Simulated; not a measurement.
# Collinear magnetic orders of CeSi2Rh2

Wanted: the moments of CeSi2Rh2 and the energy of each order that was tried.

Main program and level: unnamed code; PBE with U = 6 eV on Ce f; plane-wave spin-polarised DFT, collinear, default PAW files, self-consistent single point.

In doubt: a part-filled 4f shell, where there is one, can sit in one of many states, so energies may not be the lowest and differences between runs may mislead.

## (1) Starting point

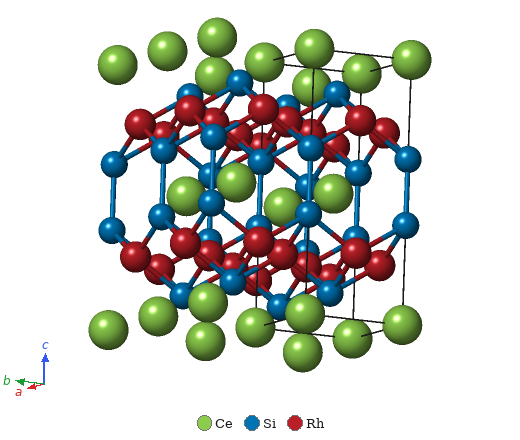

Start, viewed from a free direction; cerium green, silicon blue, rhodium red. 2×2×1 cells are drawn. This picture shows the conventional cell, with its axes. Some periodic images of atoms are drawn too.

## (2) Run 1 (ferro +)

A self-consistent run from these starting moments shows which magnetic state they lead to.

All moments start parallel, the simplest order.

The input, input.yaml:

```yaml
crystal:
  lattice:
    - [-2.0490912874, 2.0490912874, 5.0413544481]
    - [2.0490912874, -2.0490912874, 5.0413544481]
    - [2.0490912874, 2.0490912874, -5.0413544481]
  atoms:
    - { symbol: Ce, position: [0.0, 0.0, 0.0], spin: 1.0 }
    - { symbol: Si, position: [0.62437742, 0.62437742, 0.0] }
    - { symbol: Si, position: [0.37562258, 0.37562258, 0.0] }
    - { symbol: Rh, position: [0.75, 0.25, 0.5] }
    - { symbol: Rh, position: [0.25, 0.75, 0.5] }
magnetization:
  spin_polarized: true
kpoints:
  mp_grid: { grid: [14, 14, 14] }
hamiltonian:
  xc: pbe
  hubbard: { sites: [{ species: Ce, l: f, u_eff: 6.0 }] }
scf:
  occupations: { method: fermi_dirac, width: 0.1 }
checkpoint:
  write: ground.run
  compress: false
  write_wavefunctions: false
  write_every: 100000
```

The run is started by

```
$ dft run input.yaml --threads 4 --pin off --max-ram 8192MiB --backend cpu --events-out ev --progress --plain --runs-dir out
```

Numbers of over 12 decimals in the logs are rounded to 6 here.

The program printed:

```text
basis.fft_grid_basis auto: the FFT boxes are laid along the combinations [[1, 0, 1], [0, 1, 1], [0, 0, 1]] of the cell's own vectors, 4.098, 4.098 and 5.815 Å long. The dense box has 30×30×40 points. Along the cell's own vectors, as sized, it would have 40×40×40, 1.78 times as many. Of the 16 symmetry operations that the crystal satisfies within crystal.symmetry.tolerance (time reversal apart; of a slab, those that k [...]
Ce: projections on atomic orbitals take those of the free atom [Kr 4d10] 4f1 5s2 5p6 5d1 6s2, of charge +0.00 (hamiltonian.pseudopotentials.projection_atoms); the dataset's partial waves leave at most 1.4e-5 of an orbital's norm unspanned inside its sphere
Si: projections on atomic orbitals take those of the free atom [Ne] 3s2 3p2, of charge +0.00 (hamiltonian.pseudopotentials.projection_atoms); the dataset's partial waves leave at most 6.1e-8 of an orbital's norm unspanned inside its sphere
Rh: projections on atomic orbitals take those of the free atom [Ar 3d10] 4s2 4p6 4d8 5s1, of charge +0.00 (hamiltonian.pseudopotentials.projection_atoms); the dataset's partial waves leave at most 8.9e-6 of an orbital's norm unspanned inside its sphere
band count auto-derived: 37 (N_el = 54.0; filled up to band 27; 33 by the electrons, moments and atoms)
Engine: dft, aarch64-unknown-linux-gnu
Pseudopotentials: kind: paw
Pseudopotential: Ce, paw, valence charge 12, recommended cutoff 420 eV (normal), Ce.paw
Pseudopotential: Si, paw, valence charge 4, recommended cutoff 420 eV (normal), Si.paw
Pseudopotential: Rh, paw, valence charge 17, recommended cutoff 420 eV (normal), Rh.paw
Functional definition: PBE
  parameter kappa = 0.804
  parameter beta = 0.066725
  exchange = pbe_x(kappa = kappa, mu = beta*pi^2/3)
  correlation = pbe_c(beta = beta)
Crystal: 5 atoms, lattice volume = 84.670 Å³
Basis set: ecut = 420 eV, 1677 PW (Γ), FFT grids on a1+a3, a2+a3, a3
Bands: 43, of which v1, the nominal top of the filled ones, is band 27 counted from 1 (26 counted from 0)
Symmetry: 16 space group operations
Space group: I4/mmm (ITA 139), of the structure as read, at distance tolerance 4.4e-5 Å
Magnetic group: BNS 139.531 (UNI 1191), of the structure as read, at distance tolerance 4.4e-5 Å
k-points: 244 of 2744
Non-local potential: Ce, projectors of the file, l = 0: 3, l = 1: 2, l = 2: 2, l = 3: 3
Non-local potential: Si, projectors of the file, l = 0: 2, l = 1: 2, l = 2: 2
Non-local potential: Rh, projectors of the file, l = 0: 3, l = 1: 2, l = 2: 2, l = 3: 1
PAW form: soft (Blöchl's): semilocal exchange-correlation on the pseudo side does not see the compensation charge
PAW one-centre angular grid: Ce, 590 points (default); XC on 64 Gauss nodes
PAW one-centre angular grid: Si, 110 points (default); XC on 64 Gauss nodes
PAW one-centre angular grid: Rh, 590 points (default); XC on 64 Gauss nodes
Initial density: superposition of atomic densities (chi_scale 0.1, normalization cell, long waves kept (reshape's long-wave potential 0.00 eV rms))
Initial wavefunctions: pseudopotential atomic-orbital guess
Functional: x = pbe(κ = 0.804, μ = 0.219515), c = pbe(β = 0.066725)
SCF iter   1: F=—  HF=-20664.573042 eV  |F-HF|=—  |Δ(HF+E_count)|=         —  Δρ=1.12e-1 (↑9.28e-2 ↓1.12e-1)  dr2=5.06e1  dr2_m=5.35e-1  M=1.005 μB ∫|m|=1.041 μB  β_m=0.30  ethr=3.10e-3  ⟨swp⟩=5.0  Hψ=79880  notcnv=0  defer=272
preconditioner: auto → Kerker (q_TF=auto, 2.531 Å⁻¹)  [metal: Δε(μ)=0.001 eV  Ē_g=9.457 eV  σ=0.100 eV  W_gap=0.00  n_scr=32 (ndim 8)  ℏωp=24.2 eV  f_vac=0.001  D(μ)=3.86/eV (n_scr^D=32)]
spin=Collinear: Kerker preconditioning applied to the charge; magnetization (m = ρ↑ − ρ↓) channel mixes plain (no charge-response kernel on spin).
SCF iter   2: F=—  HF=-20658.087460 eV  |F-HF|=—  |Δ(HF+E_count)|=    6.49e0  Δρ=5.33e-2 (↑2.96e-2 ↓5.33e-2)  dr2=4.13e0  dr2_m=2.74e-1  M=1.009 μB ∫|m|=1.025 μB  β_m=0.35  ethr=3.10e-3  ⟨swp⟩=2.4  Hψ=44440  notcnv=0
SCF iter   3: F=—  HF=-20657.509170 eV  |F-HF|=—  |Δ(HF+E_count)|=   5.78e-1  Δρ=2.88e-2 (↑1.36e-2 ↓2.88e-2)  dr2=4.86e-1  dr2_m=9.49e-2  M=1.025 μB ∫|m|=1.035 μB  β_m=0.67  ethr=3.10e-3  ⟨swp⟩=3.0  Hψ=39535  notcnv=0
SCF iter   4: F=—  HF=-20657.483469 eV  |F-HF|=—  |Δ(HF+E_count)|=   2.57e-2  Δρ=2.73e-3 (↑2.73e-3 ↓2.44e-3)  dr2=1.85e-2  dr2_m=7.23e-5  M=1.036 μB ∫|m|=1.046 μB  β_m=0.68  ethr=9.00e-4  ⟨swp⟩=3.0  Hψ=43527  notcnv=0
SCF iter   5: F=—  HF=-20657.476993 eV  |F-HF|=—  |Δ(HF+E_count)|=   6.48e-3  Δρ=1.36e-3 (↑1.36e-3 ↓1.22e-3)  dr2=5.23e-3  dr2_m=1.50e-5  M=1.044 μB ∫|m|=1.054 μB  β_m=0.84  ethr=3.42e-5  ⟨swp⟩=2.0  Hψ=29242  notcnv=0
SCF iter   6: F=—  HF=-20657.476373 eV  |F-HF|=—  |Δ(HF+E_count)|=   6.20e-4  Δρ=3.20e-4 (↑3.20e-4 ↓3.03e-4)  dr2=6.06e-4  dr2_m=1.14e-6  M=1.051 μB ∫|m|=1.063 μB  β_m=0.89  ethr=9.69e-6  ⟨swp⟩=2.4  Hψ=33187  notcnv=0
SCF iter   7: F=—  HF=-20657.476234 eV  |F-HF|=—  |Δ(HF+E_count)|=   1.39e-4  Δρ=1.56e-4 (↑1.56e-4 ↓1.53e-4)  dr2=9.91e-5  dr2_m=1.06e-7  M=1.053 μB ∫|m|=1.065 μB  β_m=0.94  ethr=1.12e-6  ⟨swp⟩=1.7  Hψ=24617  notcnv=0
Symmetry: 8 space group operations
k-points: 428 of 2744
Initial density: handed on by an earlier stage of this run
SCF iter   1: F=—  HF=-20657.499214 eV  |F-HF|=—  |Δ(HF+E_count)|=         —  Δρ=1.43e-2 (↑1.43e-2 ↓6.45e-4)  dr2=3.46e-2  dr2_m=4.29e-2  M=1.056 μB ∫|m|=1.089 μB  ethr=1.85e-6  ⟨swp⟩=7.3  Hψ=200684  notcnv=0  defer=1792
iteration 1: the SCF starts in the orbital order of the open f shells that the search before it chose, by its bands or by converging an SCF in each of two, with that order's moments; no other order was found more than 0.2 meV higher (one found slightly lower counts as degenerate)
preconditioner: auto → Kerker (q_TF=auto, 2.531 Å⁻¹)  [metal: Δε(μ)=0.003 eV  Ē_g=9.522 eV  σ=0.100 eV  W_gap=0.01  n_scr=32 (ndim 8)  ℏωp=24.2 eV  f_vac=0.002  D(μ)=2.56/eV (n_scr^D=14)]
spin=Collinear: Kerker preconditioning applied to the charge; magnetization (m = ρ↑ − ρ↓) channel mixes plain (no charge-response kernel on spin).
SCF iter   2: F=—  HF=-20657.505385 eV  |F-HF|=—  |Δ(HF+E_count)|=         —  Δρ=1.16e-3 (↑9.13e-4 ↓1.16e-3)  dr2=5.83e-3  dr2_m=1.54e-4  M=1.063 μB ∫|m|=1.107 μB  β_m=0.30  ethr=1.85e-6  ⟨swp⟩=3.4  Hψ=98407  notcnv=1
Mixer restart at iter 2: flushing history
SCF iter   3: F=—  HF=-20657.504845 eV  |F-HF|=—  |Δ(HF+E_count)|=   5.40e-4  Δρ=6.72e-4 (↑3.71e-4 ↓6.72e-4)  dr2=1.25e-3  dr2_m=8.69e-5  M=1.064 μB ∫|m|=1.109 μB  β_m=0.39  ethr=1.85e-6  ⟨swp⟩=2.1  Hψ=48299  notcnv=0
SCF iter   4: F=—  HF=-20657.504768 eV  |F-HF|=—  |Δ(HF+E_count)|=   7.64e-5  Δρ=3.64e-4 (↑1.69e-4 ↓3.64e-4)  dr2=2.82e-4  dr2_m=2.61e-5  M=1.065 μB ∫|m|=1.111 μB  β_m=0.63  ethr=1.85e-6  ⟨swp⟩=1.2  Hψ=37320  notcnv=0
SCF iter   5: F=—  HF=-20657.504747 eV  |F-HF|=—  |Δ(HF+E_count)|=   2.13e-5  Δρ=5.19e-5 (↑4.30e-5 ↓5.19e-5)  dr2=1.18e-5  dr2_m=3.66e-7  M=1.067 μB ∫|m|=1.115 μB  β_m=0.81  ethr=5.23e-7  ⟨swp⟩=2.0  Hψ=54125  notcnv=0
SCF iter   6: F=—  HF=-20657.504746 eV  |F-HF|=—  |Δ(HF+E_count)|=   1.34e-6  Δρ=2.27e-5 (↑2.27e-5 ↓1.78e-5)  dr2=1.70e-6  dr2_m=5.66e-8  M=1.068 μB ∫|m|=1.116 μB  β_m=0.91  ethr=2.19e-8  ⟨swp⟩=2.0  Hψ=56898  notcnv=0
SCF iter   7: F=—  HF=-20657.504746 eV  |F-HF|=—  |Δ(HF+E_count)|=   2.28e-7  Δρ=6.54e-6 (↑6.54e-6 ↓4.35e-6)  dr2=5.76e-8  dr2_m=9.53e-9  M=1.068 μB ∫|m|=1.116 μB  β_m=0.95  ethr=3.15e-9  ⟨swp⟩=2.1  Hψ=52612  notcnv=0
iter 8 did not close the SCF: its close was put off for a magnetic moment that had not settled (scf_convergence_deferred on its scf_iter line)
SCF iter   8: F=-20657.504746 eV  HF=-20657.504746 eV  |F-HF|=4.66e-8  |Δ(HF+E_count)|=   3.36e-7  Δρ=5.11e-6 (↑5.11e-6 ↓1.86e-6)  dr2=1.68e-8  dr2_m=5.14e-9  M=1.068 μB ∫|m|=1.116 μB  β_m=0.98  ethr=1.07e-10  ⟨swp⟩=1.8  Hψ=101352  notcnv=0
SCF iter   9: F=-20657.504746 eV  HF=-20657.504746 eV  |F-HF|=2.32e-8  |Δ(HF+E_count)|=   2.10e-7  Δρ=3.40e-6 (↑3.40e-6 ↓1.71e-6)  dr2=8.97e-9  dr2_m=2.43e-9  M=1.068 μB ∫|m|=1.116 μB  ethr=3.11e-11  ⟨swp⟩=1.6  Hψ=95535  notcnv=0
SCF 1 converged in 9 iterations: F = -20657.504746 eV  dr2 = 8.97e-9
  greatest PAW one-centre occupation: 1.000 electrons in one spin orbital (limit 2), on the Rh atom at site 4 (counted from 0), in its partial waves of l = 0
the search or the solves at the SCF's close seem to have found levels that the self-consistency loop had missed (the run counts 1). By its estimate they hold under 1e-12 electrons; where the run keeps them, the occupations were computed again with them
SCF converged after 16 iterations (7 of them in the search for the orbital order of the open f shells)
Magnetization: 1.0681 μB (27.5341 up, 26.4659 down)
Absolute magnetization: 1.0998 μB (∫|ρ↑−ρ↓|, with the PAW one-centre terms)
Spin contamination: 0.0994 ħ² per cell (⟨S²⟩ above its minimum at these occupations)
Per-site moments (μB) at R_I (Å): [(0.991099, 1.302496), (0.000525641, 0.993696), (0.000525641, 0.993696), (0.00443682, 0.993696), (0.00443682, 0.993696)]
Free energy (F): -20657.504746 eV
Harris-Foulkes:  -20657.504746 eV  (|F-HF|=2.32e-8)
Internal energy: -20657.421715 eV  (E = F + TS)
E sigma→0 (E₀):  -20657.463231 eV
Entropy (-TS):   -0.083032 eV (-16.606 meV/atom)
Fermi energy:    15.828832 eV
--- Per-component energies (eV) ---
  E_band       = -304.209027
  E_kinetic    = 1608.262401
  E_local      = -5319.297995  (includes V_loc(G=0)·N_el)
  E_nonlocal   = 718.695507
  E_hartree    = 2054.215900
  E_xc         = -782.547056
  E_vxc        = -905.282159  (∫ρ·V_xc dr)
  E_hubbard    = 0.265331  (on-site DFT+U / exact-exchange correction)
  E_vhub       = -2.656313  (the Hubbard potential's part of the band-sum identity)
  E_paw        = -13678.768566  (= ΣΔE_a)
  E_vpaw       = -512.362170  (= ΣTr[D̂ρ^β])
  E_aug_tail   = 0.001771  (compensation charges beyond the density's cutoff)
  E_ewald      = -5258.249008
  E_smearing   = -0.083032  (= −TS)
  E_closure    = 0.000000  (closes the sum)
  Σ components = -20657.504746   (vs F -20657.504746, Δ=0.00e0)
--- Band table (eV; the first three rows and the last of 856) ---
  k-point 0 ↑: bands = [... 23 lower, 14.0465, 14.4880, 14.7610, 14.7781, 15.0606, 15.7313, 17.7903, 18.3521, ... 12 higher]
  k-point 1 ↑: bands = [... 23 lower, 14.0780, 14.3962, 14.4870, 14.8375, 15.0769, 15.9238, 17.1920, 18.2342, ... 12 higher]
  k-point 2 ↑: bands = [... 23 lower, 14.0615, 14.0715, 14.1969, 15.0656, 15.1258, 16.1776, 16.3568, 18.5979, ... 12 higher]
  k-point 427 ↓: bands = [... 23 lower, 15.6921, 15.6951, 15.7392, 15.9531, 17.1008, 18.5508, 19.3495, 19.5198, ... 12 higher]
Occupation matrices written to <dir>
```

Elapsed: 2.2 min, on 4 threads of Arm Neoverse V2, shared host; peak memory 2.4 GiB; 8.2 min of CPU time.

Reading the cycles: dr2 is the Hartree energy of the density residual (eV), the measure of convergence; HF is the Harris–Foulkes estimate of the energy, which meets the free energy F at convergence.

Site moment by atom:

| atom | site moment (μB) |
| --- | --- |
| Ce1 | 0.991 |
| Si2 | 0.001 |
| Si3 | 0.001 |
| Rh4 | 0.004 |
| Rh5 | 0.004 |

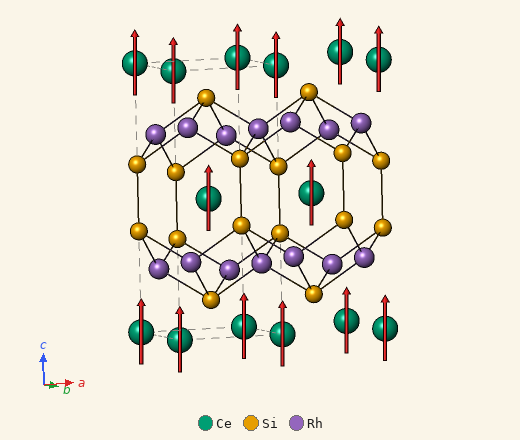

Site moment as arrows, the longest 0.991 μB. Up and down stand for the sign. Arrows give size and sign along the axis of quantisation, drawn up and down the page. 2×1×1 conventional cells are drawn. Some periodic images of atoms are drawn too.

The run ends ferromagnetic, with moments up to 0.991 μB.

(Continued in part 2 of 3.)

[Logs and program files are shortened in this print: banners, set-up blocks, solver, clock and traceback lines can be left out without a mark of their own.]

[Logs are printed without paths, hosts, clocks, repeated set-up lines and the standing remarks that a program may print on its own settings, such as how far it seeks lower states.]

[Hosts, paths, dates, database ids (printed as entryN), source tags and the programs' standing remarks are cut or masked in the printed files.]

[Where a cell is said to come from a database of computed structures, the database is the Materials Project.]
